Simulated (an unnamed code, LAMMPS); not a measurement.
# Gap against volume in amorphous Al2O3 at 2.75 g/cm^3 (90 atoms)

Density of this cell: 2.84 g/cm³. The cell holds 90 atoms: 36 Al and 54 O. Its edges and angles: a = 10.177 Å, b = 10.213 Å, c = 10.331 Å, α = 88.3°, β = 89.1°, γ = 89.7°. The starting structure: 90 atoms (36 Al, 54 O) placed at random at 2.75 g/cm³, melted at 5000 K for 10 ps at fixed volume with the Morse and Coulomb pair potential with partial charges (Pedone, Malavasi, Menziani, Cormack and Segre, J. Phys. Chem. B 110, 11780 (2006)). Quenched from 5000 K to 300 K at 50 K/ps and fixed volume, held 5 ps, then minimised at fixed cell.

Calculated with the unnamed code: Kohn-Sham DFT, PBE, PAW (set soft_2), plane waves; cutoff 420 eV, Γ point, fixed occupations. The relaxed cell was scaled evenly and the atoms were relaxed at each volume. The gap is that between the highest filled and the lowest empty Kohn-Sham level on the run's k-points.

| volume (Å³/atom) | gap (eV) |
| --- | --- |
| 10.731 | 3.698 |
| 11.208 | 3.631 |
| 11.565 | 3.606 |
| 11.923 | 3.439 |
| 12.281 | ? |
| 12.638 | 3.239 |

Task: Fit a straight line in ln V to the rows given and interpolate to the withheld row.

Worked fit:

A volume deformation potential makes the spacing linear in u = ln(V/V0), with V0 = 11.923 Å³ the relaxed volume; v is the spacing.

```
u = ln(V/V0)  v (eV)
   -0.105360   3.698
  -0.0618766  3.6311
  -0.0304586  3.6063
           0  3.4389
   0.0582688  3.2391
```

With n = 5: mean u = -0.0278852, mean v = 3.52268, Σ(u − ū)² = 0.015364, Σ(u − ū)(v − v̄) = -0.044251. Slope b = -0.044251 / 0.015364 = -2.8801; intercept a = v̄ − b ū = 3.4424.

At the withheld volume u = 0.02956, and v = a + b u.

Prediction at 12.281: 3.357 eV. The run gave 3.383 eV, so the fit is low by 0.026 eV (0.76 % of the value).

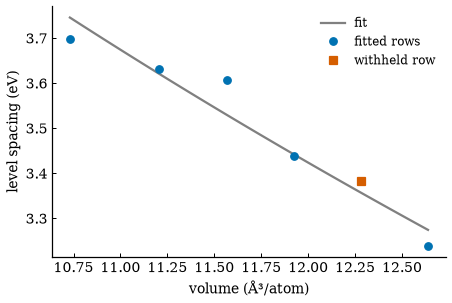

The fit, the rows that it rests on and the withheld row.

The rows follow a line only loosely (correlation 0.97 in size over all rows, under the 0.97 asked here), so the slope of -2.88 eV is a mean trend and no deformation potential. Among the rows given, the largest miss of the fit is at 11.565, by 0.076 eV (17 % of the range of the table).

Limits: The table spans 16 % in volume, wide for a linear law. Semilocal functionals tend to put gaps under measured ones. Only the Γ point is sampled. Atoms move by up to 0.7 Å in these relaxations, so the structure changes along the series. Defect or tail levels can set the spacing of a disordered cell.

Measured cost of this study's runs, whether or not they are used above (unnamed code, PBE, Al2O3, 90 atoms, k-mesh 1×1×1, cutoff 420 eV), all on 4 threads of Arm Neoverse V1, shared host:

| run | runs | wall time |
| --- | --- | --- |
| SCF and DOS | 1 | 14 s |
| relaxation of atoms | 5 | 39 to 71 s each |

[Logs are printed without paths, hosts, clocks, repeated set-up lines and the standing remarks that a program may print on its own settings, such as how far it seeks lower states.]

[Hosts, paths, dates, database ids (printed as entryN), source tags and the programs' standing remarks are cut or masked in the printed files.]
